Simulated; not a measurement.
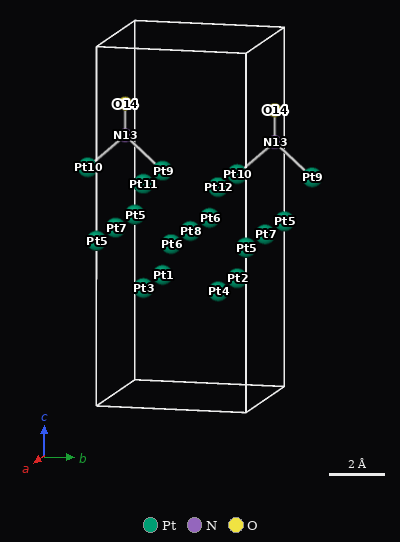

Fig. 1: The structure as given in the input (ball-and-stick view of the cell of the calculation, with the vacuum cut short, seen slightly off an axis; atoms are numbered from 1 in the order of the input).

Pt12NO: single-point calculation (part 1 of 2)

Pt12NO (slab, 14 atoms in the cell), computed with DFT PBE, scalar-relativistic, plane waves, PAW, PAW set soft_1, spin-polarised.

The structure derives from an entry of the Crystallography Open Database. Figures and captions count atoms from 1; the log counts them from 0 in places.

The input
```yaml
crystal:
  lattice:
    - [5.6143281323, 0.0, 0.0]
    - [0.0, 5.6143281323, 0.0]
    - [0.0, 0.0, 21.8513792169]
  atoms:
    - { symbol: Pt, position: [0.25, 0.25, 0.1830548068] }
    - { symbol: Pt, position: [0.25, 0.75, 0.1830548068] }
    - { symbol: Pt, position: [0.75, 0.25, 0.1830548068] }
    - { symbol: Pt, position: [0.75, 0.75, 0.1830548068] }
    - { symbol: Pt, position: [0.0, 0.0, 0.2712126036] }
    - { symbol: Pt, position: [0.0, 0.5, 0.2712126036] }
    - { symbol: Pt, position: [0.5, 0.0, 0.2712126036] }
    - { symbol: Pt, position: [0.5, 0.5, 0.2712126036] }
    - { symbol: Pt, position: [0.25, 0.25, 0.3593081763] }
    - { symbol: Pt, position: [0.25, 0.75, 0.3593081763] }
    - { symbol: Pt, position: [0.75, 0.25, 0.3593081763] }
    - { symbol: Pt, position: [0.75, 0.75, 0.3593081763] }
    - { symbol: "N", position: [0.25, 1.0, 0.4160551664], spin: 1.0 }
    - { symbol: O, position: [0.25, 1.0, 0.4700563344] }
basis:
  ecutwfc: 420
kpoints:
  mp_grid: { grid: [5, 5, 1] }
hamiltonian:
  xc: pbe
  pseudopotentials: { kind: paw, paw: { folder: soft_1 } }
scf:
  occupations: { method: gaussian, width: 0.1 }
output:
  forces: true
  eigenvalues: true
  populations: true
  write_density: true
  write_potential: true
  elf: true
  volumetric_format: npy
magnetization:
  spin_polarized: true
efield:
  axis: 3
  dipole_correction: true
  ramp_width: 0.04
```

Hardware: 8 threads of Arm Neoverse N1, 98 GiB of memory available, shared host.

Command:
```bash
dft run input.yaml --threads 8 --pin off --max-ram 22528MiB --backend cpu --events-out ev --progress --plain --runs-dir out
```

What the program printed
```
Engine: dft, aarch64-unknown-linux-gnu
Pseudopotentials: kind: paw
Pseudopotential: Pt, paw, valence charge 18, recommended cutoff 420 eV (normal), [file]
Pseudopotential: N, paw, valence charge 5, recommended cutoff 420 eV (normal), [file]
Pseudopotential: O, paw, valence charge 6, recommended cutoff 420 eV (normal), [file]
Functional definition: PBE
  parameter kappa = 0.804
  parameter beta = 0.06672455060314922
  exchange = pbe_x(kappa = kappa, mu = beta*pi^2/3)
  correlation = pbe_c(beta = beta)
Crystal: 14 atoms, lattice volume = 688.770 Å³
Basis set: ecut = 420 eV, 13469 PW (Γ), exchange–correlation on 80×80×300 points (8 copies of the dense FFT grid, shifted against one another)
Bands: 137, of which v1, the nominal top of the filled ones, is band 114 counted from 1 (113 counted from 0)
Symmetry: 4 space group operations
k-points: 9 of 25
Non-local potential: Pt, projectors of the file, l = 0: 3, l = 1: 2, l = 2: 2, l = 3: 1
Non-local potential: N, projectors of the file, l = 0: 2, l = 1: 2, l = 2: 1
Non-local potential: O, projectors of the file, l = 0: 2, l = 1: 2, l = 2: 1
PAW form: soft (Blöchl's): semilocal exchange-correlation on the pseudo side does not see the compensation charge
PAW one-centre angular grid: Pt, 590 points (default); XC on 64 Gauss nodes
PAW one-centre angular grid: N, 110 points (default); XC on 64 Gauss nodes
PAW one-centre angular grid: O, 110 points (default); XC on 64 Gauss nodes
Initial density: superposition of atomic densities (neutral atoms: chi_scale 0, normalization atom)
Starting moments: Σ|m| = 1 μB on 1 of 14 sites
Initial wavefunctions: pseudopotential atomic-orbital guess
Functional: x = pbe(κ = 0.804, μ = 0.2195149727645171), c = pbe(β = 0.06672455060314922)
SCF iter   1: F=—  HF=-151240.959586 eV  |F-HF|=—  |Δ(HF+E_count)|=         —  Δρ=2.89e-2 (↑2.89e-2 ↓2.81e-2)  dr2=2.42e1  dr2_m=4.46e-1  M=0.045 μB ∫|m|=0.120 μB  β_m=0.31  ethr=3.10e-3  p=-0.000 e·Å  D=-1.39e-6 V/Å  ΔV_dip=0.00 eV  dr2_dipole=2.12e-1  V_vac-E_F(+/−)=4.69/4.69 eV  ⟨swp⟩=8.4  Hψ=10986  notcnv=0  defer=44
Mixer restart at iter 1: flushing history
efield: sawtooth ramp at fractional position 0.8066 (placed from the atoms, in the widest stretch of the axis that holds none; the zero of the levels goes with the place), width 0.0400; the density the first Hamiltonian is built on has a dipole p = -0.000 e·Å; the dipole correction subtracts the counter field D = -1.39e-6 V/Å, which shifts the + side's vacuum level by +0.00 eV against the − side's; the planar-averaged density in the ramp window peaks in size at 5.9e-6 e/Å³
preconditioner: auto → LDOS  [metal: Δε(μ)=0.015 eV  Ē_g=7.326 eV  σ=0.100 eV  W_gap=0.08  n_scr=122 (ndim 8)  ℏωp=16.1 eV  f_vac=0.638  D(μ)=22.34/eV (n_scr^D=156)]
spin=Collinear: LDOS preconditioning applied to the charge; magnetization (m = ρ↑ − ρ↓) channel mixes plain (no charge-response kernel on spin).
SCF iter   2: F=—  HF=-151238.329770 eV  |F-HF|=—  |Δ(HF+E_count)|=    2.63e0  Δρ=1.55e-2 (↑1.55e-2 ↓1.46e-2)  dr2=7.46e0  dr2_m=2.26e-1  M=0.033 μB ∫|m|=0.093 μB  β_m=0.42  ethr=3.10e-3  p=-0.064 e·Å  D=-1.67e-2 V/Å  ΔV_dip=0.37 eV  dr2_dipole=5.07e-1  V_vac-E_F(+/−)=5.41/5.05 eV  ⟨swp⟩=2.1  Hψ=4218  notcnv=0  defer=229
density mixer auto → msr1: a metal under ldos (density of states about μ 1.93 of a free-electron gas's, 122 screened modes)
SCF iter   3: F=—  HF=-151238.784813 eV  |F-HF|=—  |Δ(HF+E_count)|=   4.55e-1  Δρ=6.12e-3 (↑6.12e-3 ↓5.72e-3)  dr2=1.83e0  dr2_m=4.33e-2  M=0.018 μB ∫|m|=0.050 μB  β_m=0.65  ethr=3.10e-3  p=-0.066 e·Å  D=-1.74e-2 V/Å  ΔV_dip=0.38 eV  dr2_dipole=3.87e-1  V_vac-E_F(+/−)=5.87/5.49 eV  ⟨swp⟩=2.5  Hψ=3748  notcnv=0  defer=229
SCF iter   4: F=—  HF=-151239.170838 eV  |F-HF|=—  |Δ(HF+E_count)|=   3.86e-1  Δρ=3.25e-3 (↑3.25e-3 ↓3.17e-3)  dr2=8.63e-1  dr2_m=3.27e-4  M=0.007 μB ∫|m|=0.014 μB  β_m=0.58  ethr=8.06e-4  p=0.021 e·Å  D=5.40e-3 V/Å  ΔV_dip=-0.12 eV  dr2_dipole=3.01e-3  V_vac-E_F(+/−)=5.46/5.57 eV  ⟨swp⟩=2.4  Hψ=4228  notcnv=0  defer=236
SCF iter   5: F=—  HF=-151239.113144 eV  |F-HF|=—  |Δ(HF+E_count)|=   5.77e-2  Δρ=1.60e-3 (↑1.60e-3 ↓1.57e-3)  dr2=1.82e-1  dr2_m=8.18e-5  M=0.005 μB ∫|m|=0.030 μB  β_m=0.65  ethr=3.80e-4  p=0.005 e·Å  D=1.39e-3 V/Å  ΔV_dip=-0.03 eV  dr2_dipole=6.07e-4  V_vac-E_F(+/−)=5.63/5.66 eV  ⟨swp⟩=2.0  Hψ=2964  notcnv=0  defer=236
SCF iter   6: F=—  HF=-151239.105812 eV  |F-HF|=—  |Δ(HF+E_count)|=   7.33e-3  Δρ=8.79e-4 (↑8.74e-4 ↓8.79e-4)  dr2=4.23e-2  dr2_m=1.17e-4  M=0.006 μB ∫|m|=0.016 μB  β_m=0.71  ethr=8.00e-5  p=-0.007 e·Å  D=-1.81e-3 V/Å  ΔV_dip=0.04 eV  dr2_dipole=2.06e-3  V_vac-E_F(+/−)=5.72/5.68 eV  ⟨swp⟩=1.4  Hψ=2474  notcnv=0  defer=236
SCF iter   7: F=—  HF=-151239.103584 eV  |F-HF|=—  |Δ(HF+E_count)|=   2.23e-3  Δρ=3.68e-4 (↑3.68e-4 ↓3.54e-4)  dr2=9.15e-3  dr2_m=3.73e-5  M=0.006 μB ∫|m|=0.012 μB  β_m=0.67  ethr=1.87e-5  p=0.002 e·Å  D=4.59e-4 V/Å  ΔV_dip=-0.01 eV  dr2_dipole=8.06e-4  V_vac-E_F(+/−)=5.67/5.68 eV  ⟨swp⟩=2.0  Hψ=2886  notcnv=0  defer=236
SCF iter   8: F=—  HF=-151239.103624 eV  |F-HF|=—  |Δ(HF+E_count)|=   4.08e-5  Δρ=1.69e-4 (↑1.61e-4 ↓1.69e-4)  dr2=2.18e-3  dr2_m=4.62e-6  M=0.006 μB ∫|m|=0.008 μB  β_m=0.65  ethr=4.03e-6  p=-0.001 e·Å  D=-1.51e-4 V/Å  ΔV_dip=0.00 eV  dr2_dipole=1.68e-4  V_vac-E_F(+/−)=5.67/5.67 eV  ⟨swp⟩=2.1  Hψ=3563  notcnv=0  defer=236
SCF iter   9: F=—  HF=-151239.103711 eV  |F-HF|=—  |Δ(HF+E_count)|=   8.62e-5  Δρ=9.18e-5 (↑8.75e-5 ↓9.18e-5)  dr2=6.76e-4  dr2_m=1.10e-6  M=0.006 μB ∫|m|=0.006 μB  β_m=0.58  ethr=9.60e-7  p=-0.001 e·Å  D=-1.57e-4 V/Å  ΔV_dip=0.00 eV  dr2_dipole=4.37e-5  V_vac-E_F(+/−)=5.67/5.67 eV  ⟨swp⟩=2.0  Hψ=3404  notcnv=0  defer=236
SCF iter  10: F=—  HF=-151239.103676 eV  |F-HF|=—  |Δ(HF+E_count)|=   3.50e-5  Δρ=3.90e-5 (↑3.90e-5 ↓3.66e-5)  dr2=8.73e-5  dr2_m=3.36e-7  M=0.005 μB ∫|m|=0.005 μB  β_m=0.60  ethr=2.98e-7  p=-0.001 e·Å  D=-2.95e-4 V/Å  ΔV_dip=0.01 eV  dr2_dipole=3.36e-6  V_vac-E_F(+/−)=5.67/5.67 eV  ⟨swp⟩=2.0  Hψ=3504  notcnv=0  defer=236
SCF iter  11: F=—  HF=-151239.103685 eV  |F-HF|=—  |Δ(HF+E_count)|=   9.70e-6  Δρ=1.89e-5 (↑1.89e-5 ↓1.70e-5)  dr2=1.41e-5  dr2_m=1.20e-7  M=0.005 μB ∫|m|=0.005 μB  β_m=0.71  ethr=3.85e-8  p=-0.001 e·Å  D=-3.15e-4 V/Å  ΔV_dip=0.01 eV  dr2_dipole=1.52e-7  V_vac-E_F(+/−)=5.68/5.67 eV  ⟨swp⟩=2.0  Hψ=3524  notcnv=0  defer=236
SCF iter  12: F=—  HF=-151239.103699 eV  |F-HF|=—  |Δ(HF+E_count)|=   1.36e-5  Δρ=5.96e-6 (↑5.96e-6 ↓5.73e-6)  dr2=2.66e-6  dr2_m=9.19e-9  M=0.004 μB ∫|m|=0.004 μB  β_m=0.61  ethr=6.21e-9  p=-0.001 e·Å  D=-3.05e-4 V/Å  ΔV_dip=0.01 eV  dr2_dipole=1.39e-8  V_vac-E_F(+/−)=5.68/5.67 eV  ⟨swp⟩=2.2  Hψ=3536  notcnv=0  defer=236
SCF iter  13: F=—  HF=-151239.103699 eV  |F-HF|=—  |Δ(HF+E_count)|=   4.19e-7  Δρ=3.62e-6 (↑3.62e-6 ↓3.50e-6)  dr2=8.77e-7  dr2_m=6.43e-9  M=0.004 μB ∫|m|=0.004 μB  β_m=0.63  ethr=1.17e-9  p=-0.001 e·Å  D=-3.12e-4 V/Å  ΔV_dip=0.01 eV  dr2_dipole=6.29e-8  V_vac-E_F(+/−)=5.68/5.67 eV  ⟨swp⟩=2.1  Hψ=3570  notcnv=0  defer=236
SCF iter  14: F=—  HF=-151239.103699 eV  |F-HF|=—  |Δ(HF+E_count)|=   1.55e-7  Δρ=1.92e-6 (↑1.92e-6 ↓1.88e-6)  dr2=3.64e-7  dr2_m=4.28e-9  M=0.004 μB ∫|m|=0.004 μB  β_m=0.62  ethr=3.86e-10  p=-0.001 e·Å  D=-3.10e-4 V/Å  ΔV_dip=0.01 eV  dr2_dipole=4.29e-8  V_vac-E_F(+/−)=5.68/5.67 eV  ⟨swp⟩=2.0  Hψ=3285  notcnv=0  defer=236
SCF iter  15: F=—  HF=-151239.103700 eV  |F-HF|=—  |Δ(HF+E_count)|=   1.60e-7  Δρ=1.15e-6 (↑1.15e-6 ↓1.06e-6)  dr2=8.94e-8  dr2_m=3.40e-9  M=0.003 μB ∫|m|=0.004 μB  β_m=0.62  ethr=1.60e-10  p=-0.001 e·Å  D=-3.09e-4 V/Å  ΔV_dip=0.01 eV  dr2_dipole=1.57e-8  V_vac-E_F(+/−)=5.68/5.67 eV  ⟨swp⟩=1.6  Hψ=2857  notcnv=0  defer=236
SCF iter  16: F=—  HF=-151239.103700 eV  |F-HF|=—  |Δ(HF+E_count)|=   5.62e-8  Δρ=7.20e-7 (↑6.44e-7 ↓7.20e-7)  dr2=2.74e-9  dr2_m=2.62e-9  M=0.003 μB ∫|m|=0.003 μB  β_m=0.77  ethr=3.94e-11  p=-0.001 e·Å  D=-3.08e-4 V/Å  ΔV_dip=0.01 eV  dr2_dipole=5.22e-11  V_vac-E_F(+/−)=5.68/5.67 eV  ⟨swp⟩=1.7  Hψ=2915  notcnv=0  defer=236
SCF iter  17: F=—  HF=-151239.103700 eV  |F-HF|=—  |Δ(HF+E_count)|=   2.18e-8  Δρ=6.22e-7 (↑6.22e-7 ↓6.18e-7)  dr2=8.60e-10  dr2_m=2.35e-9  M=0.003 μB ∫|m|=0.003 μB  β_m=0.89  ethr=1.21e-12  p=-0.001 e·Å  D=-3.08e-4 V/Å  ΔV_dip=0.01 eV  dr2_dipole=2.31e-11  V_vac-E_F(+/−)=5.68/5.67 eV  ⟨swp⟩=2.8  Hψ=4855  notcnv=0  defer=236
SCF iter  18: F=—  HF=-151239.103700 eV  |F-HF|=—  |Δ(HF+E_count)|=   8.15e-9  Δρ=5.91e-7 (↑5.54e-7 ↓5.91e-7)  dr2=4.86e-10  dr2_m=2.02e-9  M=0.003 μB ∫|m|=0.003 μB  β_m=0.94  ethr=1.00e-12  p=-0.001 e·Å  D=-3.08e-4 V/Å  ΔV_dip=0.01 eV  dr2_dipole=3.83e-11  V_vac-E_F(+/−)=5.68/5.67 eV  ⟨swp⟩=2.1  Hψ=3609  notcnv=0  defer=236
SCF iter  19: F=—  HF=-151239.103700 eV  |F-HF|=—  |Δ(HF+E_count)|=   1.69e-9  Δρ=5.25e-7 (↑5.17e-7 ↓5.25e-7)  dr2=6.80e-10  dr2_m=1.67e-9  M=0.002 μB ∫|m|=0.002 μB  β_m=0.97  ethr=1.00e-12  p=-0.001 e·Å  D=-3.08e-4 V/Å  ΔV_dip=0.01 eV  dr2_dipole=1.09e-11  V_vac-E_F(+/−)=5.68/5.67 eV  ⟨swp⟩=24.0  Hψ=18815  notcnv=0
SCF iter  20: F=—  HF=-151239.103700 eV  |F-HF|=—  |Δ(HF+E_count)|=   5.27e-9  Δρ=3.56e-7 (↑3.56e-7 ↓3.13e-7)  dr2=1.36e-9  dr2_m=5.80e-10  M=0.001 μB ∫|m|=0.001 μB  β_m=0.99  ethr=1.00e-12  p=-0.001 e·Å  D=-3.08e-4 V/Å  ΔV_dip=0.01 eV  dr2_dipole=4.45e-11  V_vac-E_F(+/−)=5.68/5.67 eV  ⟨swp⟩=10.2  Hψ=14957  notcnv=0
SCF iter  21: F=-151239.103700 eV  HF=-151239.103700 eV  |F-HF|=3.78e-10  |Δ(HF+E_count)|=   4.42e-9  Δρ=8.89e-8 (↑8.89e-8 ↓8.32e-8)  dr2=4.11e-10  dr2_m=2.11e-12  M=0.000 μB ∫|m|=0.000 μB  ethr=1.00e-12  p=-0.001 e·Å  D=-3.08e-4 V/Å  ΔV_dip=0.01 eV  dr2_dipole=1.97e-11  V_vac-E_F(+/−)=5.68/5.67 eV  ⟨swp⟩=10.7  Hψ=15190  notcnv=0
SCF 1 converged in 21 iterations: F = -151239.103700 eV  dr2 = 4.11e-10
  greatest PAW one-centre occupation: 1.000 electrons in one spin orbital (limit 2), on the Pt atom at site 9 (counted from 0), in its partial waves of l = 0
```

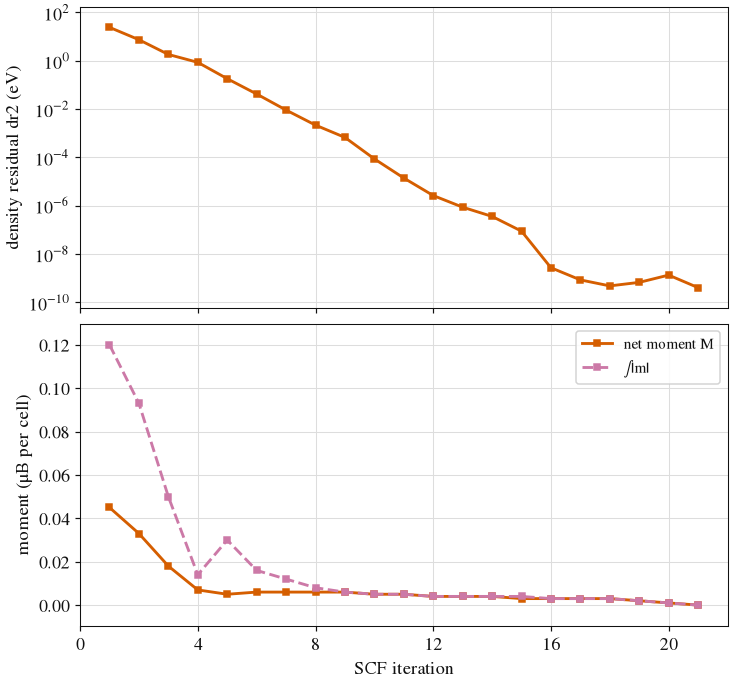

Fig. 2: Convergence of the self-consistent field: density residual dr2 and magnetic moment against the SCF iteration. The residual comes down, with one marked jump up, by a factor of about 2, at step 20. The net moment stays at 0.0 μB per cell, and ∫|m| falls to zero.

```
the search or the solves at the SCF's close seem to have found levels that the self-consistency loop had missed (the run counts 2). By its estimate they hold under 1e-12 electrons; where the run keeps them, the occupations were computed again with them
WARN: the starting moments were not kept: the SCF closed with an absolute magnetisation of 8.0e-5 μB, where they sum to 1 μB in size (1 site). That is at most 0.1 of that sum. Measured as dr2_m measures the in/out step, that magnetisation stands 3.0e-10 eV from none, at or under the dr2_threshold of 1.0e-7 eV: it is no larger than a step whose dr2_m would equal this threshold. The system may hold no moment; this SCF shows only that its start led to no more than that. To try another start: raise the starting moments (crystal.atoms[].spin, magnetization.per_species, magnetization.initial_magnetization, or on a non-collinear deck that types none of these the spinor_matrix: blocks that start its atoms; where the total moment is fixed, keep their sum and leave initial_magnetization as it is; typed ones take the place of any that the run laid by itself, positive ones on a crystal's lanthanoids without a Hubbard term where scf.initial_density.shell_occupations: [] is typed) or, if the notice of its spin-set hold's release reads "site moments contracting" or "site moments show no strong build", lengthen the hold (scf.mixing.spin_hold: { on: { confirm: 4 } }). Each may lead to a state that holds a moment. A second SCF, from the converged charge density, with the starting moments and any scf.initial_density.shell_occupations laid on it anew, would have followed, and was not run: the deck does not ask for one (magnetization.retry_lost_moments is false, the default). To let it run, set magnetization.retry_lost_moments: true and run the deck again, where that key's refused combinations let it; where memory then withholds it, that run's warning says so.
WARN: The input density's exchange-correlation potential varies sharply where the density is thin. Do not read a vacuum level from v_tot or v_xc, or from such a field of the output density. On a cell that repeats whose density bears no net charge and no dipole along the vacuum's axis use v_es (v_loc + v_h of the components); under efield.dipole_correction with no amplitude use v_es + v_field, which holds any external_charges[].barrier, or the levels of the report's work_function block, which leave it out; under a non-zero efield.amplitude the vacuum is tilted and has no level; on a cell that repeats and bears such a dipole with no correction it is tilted too, and efield.dipole_correction with no amplitude gives each side of its ramp a level where efield: is served; in a cell that repeats whose density bears a net charge (total_charge, or a fill off its count) it is curved and has none; of a slab under crystal.periodic whose density bears no net charge use v_es, which has a level on each side, short of where the two are joined; of another it falls or rises all the way out and has none; of a slab beside external_charges read slab_vacuum_level instead, which it has where they leave it neutral. The grid or the basis barely resolves most such structure, and the values can differ between equally converged runs; as a rule a tighter scf.convergence.dr2_threshold does not remove it. Where the density itself ripples (under the LDA too) a higher basis.ecutwfc lessens it. The files hold the spikes' plane waves up to the density's cutoff. Files: v_tot and the like, and their columns of v_z.tsv (output.write_potential); v_xc and the like, and their columns of v_comp_z.tsv (output.write_potential_components); where files of the output density stand in their place, no point of their own thin density is over the threshold below, and this is of outcome.potential() and, of a run that writes arrays (npy), the arrays of these names. Measured: with its Gaussian average of σ = 0.25 Å subtracted twice, the exchange-correlation potential is over 0.1 eV at 8 of the grid points where the equally averaged density (valence and model cores) is under 1e-3 e/Å³, and 0.143 eV at the most among them, at an averaged density of 2.0e-8 e/Å³. See output.write_potential in the manual, Limitations
SCF converged after 21 iterations
Magnetization: 0.0001 μB (113.5000 up, 113.5000 down)
Absolute magnetization: 0.0001 μB (∫|ρ↑−ρ↓|, with the PAW one-centre terms)
Spin contamination: 0.0000 ħ² per cell (⟨S²⟩ above its minimum at these occupations)
Per-site moments (μB) at R_I (Å): [(7.641312553276209e-6, 1.1409920233590907), (7.641312553276207e-6, 1.1409920233590907), (5.0526354774185244e-6, 1.1409920233590907), (5.052635477418529e-6, 1.1409920233590907), (6.944102167635391e-6, 1.140601485273275), (7.657637352625458e-6, 1.140601485273275), (6.9441021676564404e-6, 1.140601485273275), (7.65763735265779e-6, 1.140601485273275), (1.7622603767704467e-6, 0.7725589286200225), (1.7622603767704469e-6, 0.7725589286200225), (7.85205547452647e-6, 1.140601485273275), (7.852055474526455e-6, 1.140601485273275), (4.2806439935565536e-8, 0.4867500000509544), (-2.630163480282995e-7, 0.4867500000509544)]
Free energy (F): -151239.103700 eV
Harris-Foulkes:  -151239.103700 eV  (|F-HF|=3.78e-10)
Internal energy: -151238.974306 eV  (E = F + TS)
E sigma→0 (E₀):  -151239.039003 eV
Entropy (-TS):   -0.129394 eV (-9.242 meV/atom)
Fermi energy:    2.266439 eV
```

Time and hardware: the PBE single point behind this (14 atoms in its input) needed 2.1 min of wall time on 8 threads of Arm Neoverse N1. The machine was shared, and the program was a development build.
